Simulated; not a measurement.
## Geometry relaxation of Ca₅BiPt (part 1 of 2)

Ca₅BiPt (P4/mmm, 7 atoms in the cell), computed with DFT PBE, scalar-relativistic, plane waves, PAW, no spin polarisation.

The structure was made by a generator, so it may or may not be a known phase. Figures and captions count atoms from 1; the log counts them from 0 in places.

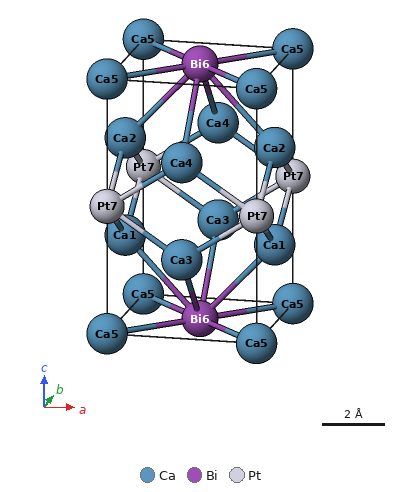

*The starting structure (ball-and-stick view of the cell of the calculation, seen slightly off an axis; atoms are numbered from 1 in the order of the input). An atom can appear more than once, as a periodic image.*

### The input
```yaml
crystal:
  lattice:
    - [5.0289980379, 0.0, 0.0]
    - [0.0, 5.0289980379, 0.0]
    - [0.0, 0.0, 8.6416011716]
  atoms:
    - { symbol: Ca, position: [0.0, 0.5, 0.3091145358] }
    - { symbol: Ca, position: [0.0, 0.5, 0.6908854642] }
    - { symbol: Ca, position: [0.5, 0.0, 0.3091145358] }
    - { symbol: Ca, position: [0.5, 0.0, 0.6908854642] }
    - { symbol: Ca, position: [0.0, 0.0, 0.0] }
    - { symbol: Bi, position: [0.5, 0.5, 0.0] }
    - { symbol: Pt, position: [0.0, 0.0, 0.5] }
basis:
  ecutwfc: 420
kpoints:
  mp_grid: { grid: [8, 8, 6] }
hamiltonian:
  xc: pbe
scf:
  occupations: { method: fermi_dirac, width: 0.15 }
output:
  forces: true
  stress: true
  eigenvalues: true
relax:
  adjacent_minimum: "off"
  f_tol: 0.001
  max_steps: 60
  cell: { stress_tol: 0.01 }
```

Launched with:
```bash
dft run input.yaml --threads 1 --pin off --max-ram 2560MiB --backend cpu --events-out ev --progress --plain --runs-dir out
```

### Log
```
band count auto-derived: 51 (N_el = 83.0; filled up to band 42; 50 by the electrons, moments and atoms)
Engine: dft, x86_64-unknown-linux-gnu
Pseudopotentials: kind: paw
Pseudopotential: Ca, paw, valence charge 10, recommended cutoff 420 eV (normal), Ca.paw
Pseudopotential: Bi, paw, valence charge 15, recommended cutoff 420 eV (normal), Bi.paw
Pseudopotential: Pt, paw, valence charge 18, recommended cutoff 420 eV (normal), Pt.paw
Functional definition: PBE
  parameter kappa = 0.804
  parameter beta = 0.06672455060314922
  exchange = pbe_x(kappa = kappa, mu = beta*pi^2/3)
  correlation = pbe_c(beta = beta)
Crystal: 7 atoms, lattice volume = 218.553 Å³
Basis set: ecut = 420 eV, 4305 PW (Γ), exchange–correlation on 72×72×120 points (8 copies of the dense FFT grid, shifted against one another)
Bands: 51, of which v1, the nominal top of the filled ones, is band 42 counted from 1 (41 counted from 0)
Symmetry: 16 space group operations
Space group: P4/mmm (ITA 123), of the structure as read, at distance tolerance 6.0e-5 Å
k-points: 60 of 384
Non-local potential: Ca, projectors of the file, l = 0: 3, l = 1: 2, l = 2: 2
Non-local potential: Bi, projectors of the file, l = 0: 2, l = 1: 2, l = 2: 2, l = 3: 2
Non-local potential: Pt, projectors of the file, l = 0: 3, l = 1: 2, l = 2: 2, l = 3: 1
PAW form: soft (Blöchl's): semilocal exchange-correlation on the pseudo side does not see the compensation charge
PAW one-centre angular grid: Ca, 110 points (default); XC on 64 Gauss nodes
PAW one-centre angular grid: Bi, 590 points (default); XC on 64 Gauss nodes
PAW one-centre angular grid: Pt, 590 points (default); XC on 64 Gauss nodes
Initial density: superposition of atomic densities (neutral atoms: chi_scale 0, normalization atom), corrected by the library's trained network
Initial wavefunctions: pseudopotential atomic-orbital guess
Functional: x = pbe(κ = 0.804, μ = 0.2195149727645171), c = pbe(β = 0.06672455060314922)
SCF iter   1: F=—  HF=-34008.207259 eV  |F-HF|=—  |Δ(HF+E_count)|=         —  Δρ=2.39e-3  dr2=3.43e-2  ethr=1.77e-3  ⟨swp⟩=11.6  Hψ=14537  notcnv=0
preconditioner: auto → Kerker (q_TF=auto, 2.322 Å⁻¹)  [metal: Δε(μ)=0.053 eV  Ē_g=4.462 eV  σ=0.150 eV  W_gap=0.09  n_scr=46 (ndim 8)  ℏωp=12.6 eV  f_vac=0.000  D(μ)=2.86/eV (n_scr^D=16)]
SCF iter   2: F=—  HF=-34008.209209 eV  |F-HF|=—  |Δ(HF+E_count)|=   1.95e-3  Δρ=1.53e-3  dr2=1.27e-2  ethr=4.14e-5  ⟨swp⟩=2.0  Hψ=3940  notcnv=0
SCF iter   3: F=—  HF=-34008.207592 eV  |F-HF|=—  |Δ(HF+E_count)|=   1.62e-3  Δρ=8.65e-4  dr2=5.71e-3  ethr=1.53e-5  ⟨swp⟩=2.0  Hψ=3614  notcnv=0
SCF iter   4: F=—  HF=-34008.206623 eV  |F-HF|=—  |Δ(HF+E_count)|=   9.69e-4  Δρ=3.38e-4  dr2=5.10e-4  ethr=6.88e-6  ⟨swp⟩=2.0  Hψ=3919  notcnv=0
SCF iter   5: F=—  HF=-34008.206543 eV  |F-HF|=—  |Δ(HF+E_count)|=   7.99e-5  Δρ=1.08e-4  dr2=8.34e-5  ethr=6.14e-7  ⟨swp⟩=2.0  Hψ=3843  notcnv=0
SCF iter   6: F=—  HF=-34008.206582 eV  |F-HF|=—  |Δ(HF+E_count)|=   3.86e-5  Δρ=3.14e-5  dr2=8.85e-6  ethr=1.01e-7  ⟨swp⟩=2.0  Hψ=3388  notcnv=0
SCF iter   7: F=—  HF=-34008.206581 eV  |F-HF|=—  |Δ(HF+E_count)|=   1.12e-6  Δρ=9.54e-6  dr2=6.13e-7  ethr=1.07e-8  ⟨swp⟩=2.0  Hψ=3842  notcnv=0
SCF iter   8: F=-34008.206580 eV  HF=-34008.206581 eV  |F-HF|=4.85e-8  |Δ(HF+E_count)|=   4.71e-8  Δρ=3.58e-6  dr2=7.88e-8  ethr=1.20e-10  ⟨swp⟩=8.9  Hψ=13659  notcnv=0
SCF 1 converged in 8 iterations: F = -34008.206580 eV  dr2 = 7.88e-8
  greatest PAW one-centre occupation: 1.000 electrons in one spin orbital (limit 2), on the Pt atom at site 6 (counted from 0), in its partial waves of l = 0
relax step   1: F+E_penalty+E_count = -34008.20658050 eV  Δ(F+E_penalty+E_count) = +0.000e0 eV  max|allowed force component| = 1.899e-2 eV/Å  Δτ_max = 0.0000 Å  P = +0.057 GPa  Ω = 218.553 Å³  (8 SCF iters, dr2 threshold 1.00e-7 eV, accepted)
Crystal: 7 atoms, lattice volume = 218.838 Å³
Basis set: ecut = 420 eV, 4313 PW (Γ), exchange–correlation on 72×72×120 points (8 copies of the dense FFT grid, shifted against one another)
Initial density: handed on by an earlier stage of this run
Initial wavefunctions: those handed on with the density
iter 1 solved again at ethr=1.11e-6 eV; its pass at ethr=3.10e-3 eV (dr2=9.19e-4 eV) is discarded
SCF iter   1: F=—  HF=-34008.206829 eV  |F-HF|=—  |Δ(HF+E_count)|=         —  Δρ=2.95e-4  dr2=1.06e-3  ethr=1.11e-6  ⟨swp⟩=2.2  Hψ=12379  notcnv=0
preconditioner: auto → Kerker (q_TF=auto, 2.321 Å⁻¹)  [metal: Δε(μ)=0.014 eV  Ē_g=4.446 eV  σ=0.150 eV  W_gap=0.02  n_scr=46 (ndim 8)  ℏωp=12.6 eV  f_vac=0.000  D(μ)=2.91/eV (n_scr^D=16)]
SCF iter   2: F=—  HF=-34008.206721 eV  |F-HF|=—  |Δ(HF+E_count)|=   1.07e-4  Δρ=1.55e-4  dr2=5.09e-4  ethr=1.11e-6  ⟨swp⟩=1.1  Hψ=3064  notcnv=0
SCF iter   3: F=—  HF=-34008.206648 eV  |F-HF|=—  |Δ(HF+E_count)|=   7.32e-5  Δρ=1.04e-4  dr2=6.97e-5  ethr=6.13e-7  ⟨swp⟩=2.0  Hψ=3238  notcnv=0
SCF iter   4: F=—  HF=-34008.206633 eV  |F-HF|=—  |Δ(HF+E_count)|=   1.50e-5  Δρ=2.70e-5  dr2=7.33e-6  ethr=8.40e-8  ⟨swp⟩=2.0  Hψ=3682  notcnv=0
SCF iter   5: F=—  HF=-34008.206684 eV  |F-HF|=—  |Δ(HF+E_count)|=   5.12e-5  Δρ=1.23e-5  dr2=1.04e-6  ethr=8.83e-9  ⟨swp⟩=2.0  Hψ=3598  notcnv=0
SCF iter   6: F=—  HF=-34008.206684 eV  |F-HF|=—  |Δ(HF+E_count)|=   1.67e-7  Δρ=5.06e-6  dr2=8.53e-8  ethr=1.25e-9  ⟨swp⟩=2.0  Hψ=3905  notcnv=0
SCF iter   7: F=-34008.206684 eV  HF=-34008.206684 eV  |F-HF|=1.52e-9  |Δ(HF+E_count)|=   5.80e-9  Δρ=1.08e-6  dr2=4.90e-9  ethr=2.71e-11  ⟨swp⟩=6.0  Hψ=11883  notcnv=0
SCF 2 converged in 7 iterations: F = -34008.206684 eV  dr2 = 4.90e-9
relax step   2: F+E_penalty+E_count = -34008.20668408 eV  Δ(F+E_penalty+E_count) = -1.036e-4 eV  max|allowed force component| = 8.602e-3 eV/Å  Δτ_max = 0.0041 Å  P = -0.006 GPa  Ω = 218.838 Å³  energy of the carried Pulay correction = -2.521e-5 eV  (7 SCF iters, dr2 threshold 2.25e-8 eV, accepted)
Crystal: 7 atoms, lattice volume = 218.821 Å³
iter 1 solved again at ethr=1.20e-7 eV; its pass at ethr=3.10e-3 eV (dr2=9.92e-5 eV) is discarded
SCF iter   1: F=—  HF=-34008.206678 eV  |F-HF|=—  |Δ(HF+E_count)|=         —  Δρ=8.30e-5  dr2=1.10e-4  ethr=1.20e-7  ⟨swp⟩=3.0  Hψ=14102  notcnv=0
preconditioner: auto → Kerker (q_TF=auto, 2.321 Å⁻¹)  [metal: Δε(μ)=0.014 eV  Ē_g=4.448 eV  σ=0.150 eV  W_gap=0.02  n_scr=46 (ndim 8)  ℏωp=12.6 eV  f_vac=0.000  D(μ)=2.89/eV (n_scr^D=16)]
SCF iter   2: F=—  HF=-34008.206667 eV  |F-HF|=—  |Δ(HF+E_count)|=   1.13e-5  Δρ=4.48e-5  dr2=4.36e-5  ethr=1.20e-7  ⟨swp⟩=1.0  Hψ=3061  notcnv=0
SCF iter   3: F=—  HF=-34008.206663 eV  |F-HF|=—  |Δ(HF+E_count)|=   4.24e-6  Δρ=1.64e-5  dr2=4.19e-6  ethr=5.25e-8  ⟨swp⟩=1.9  Hψ=3181  notcnv=0
SCF iter   4: F=—  HF=-34008.206713 eV  |F-HF|=—  |Δ(HF+E_count)|=   5.01e-5  Δρ=7.29e-6  dr2=4.91e-7  ethr=5.04e-9  ⟨swp⟩=2.1  Hψ=3820  notcnv=0
SCF iter   5: F=—  HF=-34008.206713 eV  |F-HF|=—  |Δ(HF+E_count)|=   8.46e-8  Δρ=5.05e-6  dr2=1.39e-7  ethr=5.91e-10  ⟨swp⟩=2.0  Hψ=4985  notcnv=0
SCF iter   6: F=—  HF=-34008.206713 eV  |F-HF|=—  |Δ(HF+E_count)|=   2.36e-8  Δρ=1.36e-6  dr2=8.89e-9  ethr=1.67e-10  ⟨swp⟩=2.0  Hψ=3768  notcnv=0
SCF iter   7: F=-34008.206713 eV  HF=-34008.206713 eV  |F-HF|=1.81e-9  |Δ(HF+E_count)|=  4.37e-10  Δρ=5.29e-7  dr2=2.30e-9  ethr=5.57e-12  ⟨swp⟩=4.9  Hψ=10776  notcnv=0
SCF 3 converged in 7 iterations: F = -34008.206713 eV  dr2 = 2.30e-9
relax step   3: F+E_penalty+E_count = -34008.20671289 eV  Δ(F+E_penalty+E_count) = -2.881e-5 eV  max|allowed force component| = 2.229e-4 eV/Å  Δτ_max = 0.0012 Å  P = +0.002 GPa  Ω = 218.821 Å³  energy of the carried Pulay correction = -2.371e-5 eV  (7 SCF iters, dr2 threshold 4.62e-9 eV, accepted)
Initial wavefunctions: pseudopotential atomic-orbital guess (no wavefunctions were taken with the density)
iter 1 solved again at ethr=3.07e-6 eV; its pass at ethr=3.10e-3 eV (dr2=2.55e-3 eV) is discarded
SCF iter   1: F=—  HF=-34008.206696 eV  |F-HF|=—  |Δ(HF+E_count)|=         —  Δρ=1.49e-5  dr2=1.58e-8  ethr=3.07e-6  ⟨swp⟩=3.6  Hψ=23055  notcnv=0
eigensolver tolerance schedule: the retry pair's looser diagonalisation over-reported the residual by 161158.10 of it (diagonalisation noise at an unbounded share of the residual, at the tolerance the schedule requests for it); recorded, not acted on — ethr = c·dr2/N_el stays at c = 1.0e-1
preconditioner: auto → Kerker (q_TF=auto, 2.321 Å⁻¹)  [metal: Δε(μ)=0.016 eV  Ē_g=4.447 eV  σ=0.150 eV  W_gap=0.03  n_scr=46 (ndim 8)  ℏωp=12.6 eV  f_vac=0.000  D(μ)=2.89/eV (n_scr^D=16)]
SCF iter   2: F=—  HF=-34008.206738 eV  |F-HF|=—  |Δ(HF+E_count)|=   4.17e-5  Δρ=7.60e-6  dr2=1.05e-8  ethr=1.90e-11  ⟨swp⟩=4.6  Hψ=9863  notcnv=0
SCF iter   3: F=—  HF=-34008.206739 eV  |F-HF|=—  |Δ(HF+E_count)|=   9.30e-7  Δρ=3.48e-6  dr2=1.14e-9  ethr=1.26e-11  ⟨swp⟩=2.0  Hψ=3704  notcnv=0
SCF iter   4: F=—  HF=-34008.206739 eV  |F-HF|=—  |Δ(HF+E_count)|=   2.06e-7  Δρ=1.49e-6  dr2=3.54e-10  ethr=1.37e-12  ⟨swp⟩=1.9  Hψ=4116  notcnv=0
SCF iter   5: F=—  HF=-34008.206739 eV  |F-HF|=—  |Δ(HF+E_count)|=   4.30e-8  Δρ=3.49e-7  dr2=9.21e-11  ethr=1.00e-12  ⟨swp⟩=1.0  Hψ=3068  notcnv=0
SCF iter   6: F=—  HF=-34008.206739 eV  |F-HF|=—  |Δ(HF+E_count)|=   2.07e-9  Δρ=4.60e-8  dr2=8.12e-12  ethr=1.00e-12  ⟨swp⟩=1.0  Hψ=3065  notcnv=0
SCF iter   7: F=-34008.206739 eV  HF=-34008.206739 eV  |F-HF|=7.28e-12  |Δ(HF+E_count)|=  2.91e-11  Δρ=1.91e-8  dr2=1.26e-12  ethr=1.00e-12  ⟨swp⟩=6.7  Hψ=12543  notcnv=0
SCF 4 converged in 7 iterations: F = -34008.206739 eV  dr2 = 1.26e-12
relax step   4: F+E_penalty+E_count = -34008.20673902 eV  Δ(F+E_penalty+E_count) = -2.613e-5 eV  max|allowed force component| = 2.024e-4 eV/Å  Δτ_max = 0.0000 Å  P = +0.002 GPa  Ω = 218.821 Å³  stress off target by 3.96e-3 GPa  SCF on the basis re-selected at this cell (its energy is not comparable with the rows above)  (7 SCF iters)
```

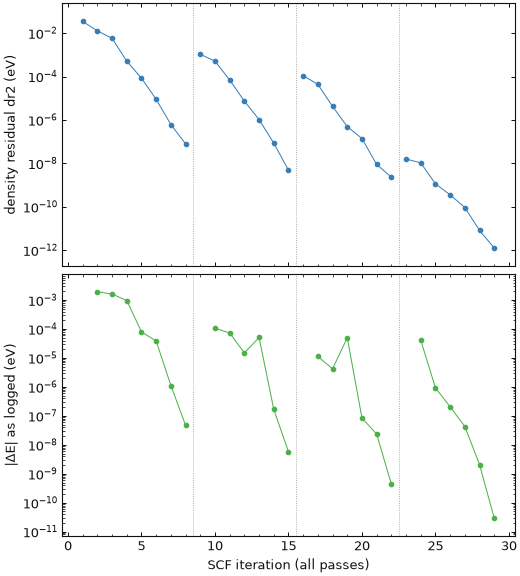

*Convergence of the self-consistent field: density residual dr2 and size of the energy change against the SCF iteration. The dotted lines part the SCF passes of the relaxation: geometry steps, rejected trials and re-solves on a re-selected basis.*

The passes take 8, 7, 7 and 7 iterations.

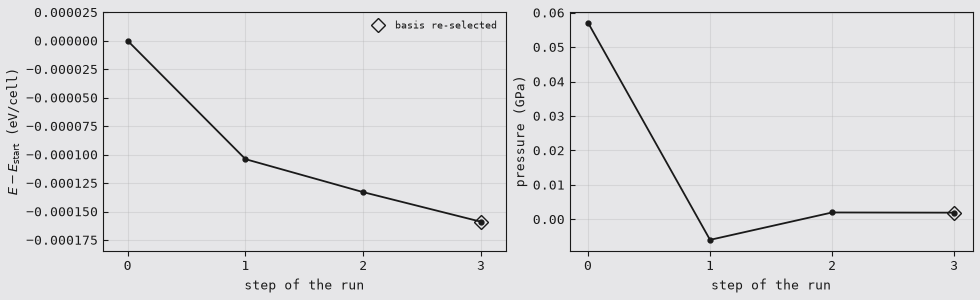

*Progress of the relaxation, step by step (the first geometry is step 0 here and step 1 in the log).*

The atoms keep their places relative to the cell (all moves are under 0.005 Å). Over 2 geometry steps the energy falls by 0.1 meV per cell of the calculation. The largest force component goes from 0.019 to 0.0002 eV/Å. Pressure: 0.06 GPa at the start and 0.00 GPa at the end. A last SCF at the same geometry on a re-selected plane-wave basis shifts the energy by next to nothing (0.0 meV per cell of the calculation).

Run time: the PBE cell relaxation behind this (7 atoms in its input) took 1.7 min on one thread of AMD EPYC 7B13 (Zen 3), with a peak memory of 0.81 GiB. The host was shared, so the time is rough. The program was a development build.
